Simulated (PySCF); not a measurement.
**GeNH$_{4}$O (charge +1): single-point calculation**

The run: single-point calculation of GeNH$_{4}$O, charge +1. Method and program: PBE0/def2-SVPD, RKS (PySCF 2.14.0).

The geometry is that of the parent species in another charge or spin state. The geometry comes from this level: PBE0-D4/def2-TZVP.

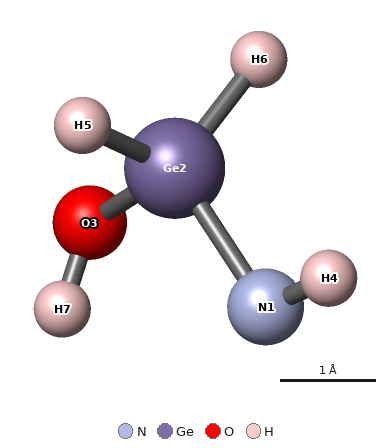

**Figure 1.** The structure (ball-and-stick view, seen at a tilt; atoms are numbered from 1 in the order of the input). Sticks mark near contacts. Bond lengths as drawn: Ge–H 1.54 Å, Ge–N 1.86 Å, Ge–O 1.77 Å, H–N 1.03 Å and H–O 0.96 Å.

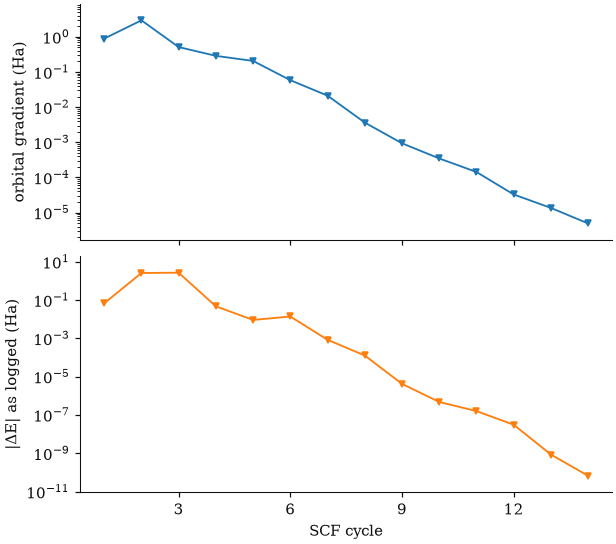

**Figure 2.** Convergence of the self-consistent field: orbital gradient and size of the energy change against the SCF cycle. The residual comes down, with one marked jump up, by a factor of about 3, at step 2.

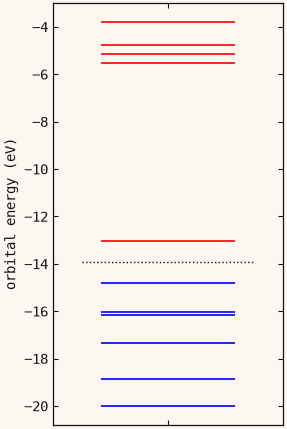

**Figure 3.** Orbital energies near the frontier; the dotted line parts filled from empty levels, and levels within 0.02 eV of each other stand side by side. Highest filled −14.82 eV, lowest empty −13.03 eV, 1.79 eV apart.

The input and output of the run follow.

### Input (run.py)
```python
from pyscf import gto, dft

mol = gto.Mole()
mol.atom = [
    ('N', (-1.180000, -0.629600, -0.704300)),
    ('Ge', (0.091800, 0.357900, 0.227300)),
    ('O', (1.488100, -0.708500, 0.454200)),
    ('H', (-2.073700, -0.127300, -0.724700)),
    ('H', (0.468500, 1.575300, -0.644200)),
    ('H', (-0.348300, 0.758200, 1.642900)),
    ('H', (1.614800, -1.294000, -0.296700)),
]
mol.verbose = 4
mol.max_memory = 1860
mol.charge = 1
mol.spin = 0
mol.basis = 'def2-svpd'
mol.build()

calc0 = dft.RKS(mol)
calc0.xc = 'pbe0'
calc0.grids.level = 5
calc0.conv_tol = 1e-10
calc0.kernel()
if not calc0.converged:
    calc0 = calc0.newton().run(calc0.mo_coeff, calc0.mo_occ)

energy = calc0.e_tot
print(f'total energy: {energy:.8f} hartree')
```

Command:
```bash
OMP_NUM_THREADS=1 python run.py
```

### Output
```
PySCF version 2.14.0

[INPUT] num. atoms = 7
[INPUT] num. electrons = 50
[INPUT] charge = 1
[INPUT] spin (= nelec alpha-beta = 2S) = 0
[INPUT] symmetry False subgroup None
[INPUT] Mole.unit = angstrom
[INPUT] Symbol           X                Y                Z      unit          X                Y                Z       unit  Magmom
[INPUT]  1 N     -1.180000000000  -0.629600000000  -0.704300000000 AA   -2.229876826987  -1.189771568026  -1.330934109531 Bohr   0.0
[INPUT]  2 Ge     0.091800000000   0.357900000000   0.227300000000 AA    0.173476858235   0.676332979982   0.429534748114 Bohr   0.0
[INPUT]  3 O      1.488100000000  -0.708500000000   0.454200000000 AA    2.812101445965  -1.338870959254   0.858313605777 Bohr   0.0
[INPUT]  4 H     -2.073700000000  -0.127300000000  -0.724700000000 AA   -3.918725064511  -0.240562135657  -1.369484522472 Bohr   0.0
[INPUT]  5 H      0.468500000000   1.575300000000  -0.644200000000 AA    0.885336689359   2.976885564027  -1.217361569445 Bohr   0.0
[INPUT]  6 H     -0.348300000000   0.758200000000   1.642900000000 AA   -0.658191609186   1.432790347645   3.104631050048 Bohr   0.0
[INPUT]  7 H      1.614800000000  -1.294000000000  -0.296700000000 AA    3.051529745948  -2.445305605187  -0.560681741158 Bohr   0.0

nuclear repulsion = 203.948557678703
number of shells = 47
number of NR pGTOs = 183
number of NR cGTOs = 113
basis = def2-svpd
ecp = {}

******** <class 'pyscf.dft.rks.RKS'> ********
method = RKS
initial guess = minao
damping factor = 0
level_shift factor = 0
DIIS = <class 'pyscf.scf.diis.CDIIS'>
diis_start_cycle = 1
diis_space = 8
diis_damp = 0
SCF conv_tol = 1e-10
SCF conv_tol_grad = None
SCF max_cycles = 50
direct_scf = True
direct_scf_tol = 1e-13
XC library pyscf.dft.libxc version 7.0.0
    S. Lehtola, C. Steigemann, M. J.T. Oliveira, and M. A.L. Marques.,  SoftwareX 7, 1–5 (2018)
XC functionals = pbe0
radial grids:
    Treutler-Ahlrichs [JCP 102, 346 (1995); DOI:10.1063/1.469408] (M4) radial grids

becke partition: Becke, JCP 88, 2547 (1988); DOI:10.1063/1.454033
pruning grids: <function nwchem_prune>
grids dens level: 5
symmetrized grids: False
atomic radii adjust function: <function treutler_atomic_radii_adjust>
small_rho_cutoff = 0
Set gradient conv threshold to 1e-05
Initial guess from minao.
tot grids = 223992
init E= -2207.9300120403
  HOMO = -0.314308543521409  LUMO = -0.26443293586942  gap/eV = 1.35718
cycle= 1 E= -2207.9973109692  delta_E= -0.0673  |g|= 0.889  |ddm|=  2.9
  HOMO = -0.417726539936916  LUMO = -0.36388885022349  gap/eV = 1.46500
cycle= 2 E= -2205.4257361777  delta_E= 2.57  |g|= 2.94  |ddm|= 2.98
  HOMO = -0.563875234868962  LUMO = -0.461255586836622  gap/eV = 2.79242
cycle= 3 E= -2208.09710313938  delta_E= -2.67  |g|= 0.511  |ddm|= 2.64
  HOMO = -0.550791241975164  LUMO = -0.501553015906  gap/eV = 1.33984
cycle= 4 E= -2208.14393761034  delta_E= -0.0468  |g|= 0.287  |ddm|= 0.737
  HOMO = -0.520269405962629  LUMO = -0.467005494425264  gap/eV = 1.44938
cycle= 5 E= -2208.15304217156  delta_E= -0.0091  |g|= 0.206  |ddm|= 0.485
  HOMO = -0.537917867195616  LUMO = -0.485352550703697  gap/eV = 1.43038
cycle= 6 E= -2208.16679343989  delta_E= -0.0138  |g|= 0.0584  |ddm|= 0.286
  HOMO = -0.54308411258422  LUMO = -0.481339502112843  gap/eV = 1.68016
cycle= 7 E= -2208.16763273819  delta_E= -0.000839  |g|= 0.0212  |ddm|= 0.0409
  HOMO = -0.544345720581917  LUMO = -0.479396281467348  gap/eV = 1.76736
cycle= 8 E= -2208.1677598228  delta_E= -0.000127  |g|= 0.00364  |ddm|= 0.0198
  HOMO = -0.544446315110185  LUMO = -0.479075570193702  gap/eV = 1.77883
cycle= 9 E= -2208.167764021  delta_E= -4.2e-06  |g|= 0.000937  |ddm|= 0.00412
  HOMO = -0.54447990927184  LUMO = -0.479026308527832  gap/eV = 1.78108
cycle= 10 E= -2208.16776449624  delta_E= -4.75e-07  |g|= 0.000347  |ddm|= 0.00168
  HOMO = -0.544528036016286  LUMO = -0.479002721147002  gap/eV = 1.78303
cycle= 11 E= -2208.16776465484  delta_E= -1.59e-07  |g|= 0.000143  |ddm|= 0.00149
  HOMO = -0.544530039415285  LUMO = -0.479005907992959  gap/eV = 1.78300
cycle= 12 E= -2208.16776468572  delta_E= -3.09e-08  |g|= 3.28e-05  |ddm|= 0.000849
  HOMO = -0.544531425888881  LUMO = -0.479004065476992  gap/eV = 1.78309
cycle= 13 E= -2208.16776468658  delta_E= -8.59e-10  |g|= 1.36e-05  |ddm|= 0.000138
  HOMO = -0.544531110403442  LUMO = -0.479004374632269  gap/eV = 1.78307
cycle= 14 E= -2208.16776468664  delta_E= -6.64e-11  |g|= 4.91e-06  |ddm|= 1.69e-05
  HOMO = -0.544530035974099  LUMO = -0.479005684914738  gap/eV = 1.78301
Extra cycle  E= -2208.16776468655  delta_E= 9.19e-11  |g|= 1.82e-05  |ddm|= 2.29e-05
converged SCF energy = -2208.16776468655
total energy: -2208.16776469 hartree
```

### Key numbers

- outcome: converged
- total energy: −2208.167765 hartree
- basis functions: 113
- HOMO: −14.82 eV
- LUMO: −13.03 eV
- hardware: 1 thread of Intel Xeon @ 2.70GHz, 189 GiB of memory available, shared host
- wall time: 28 s
- peak memory: 0.61 GiB

### Notes

Also noted for this run: dipole of an ion depends on the origin.
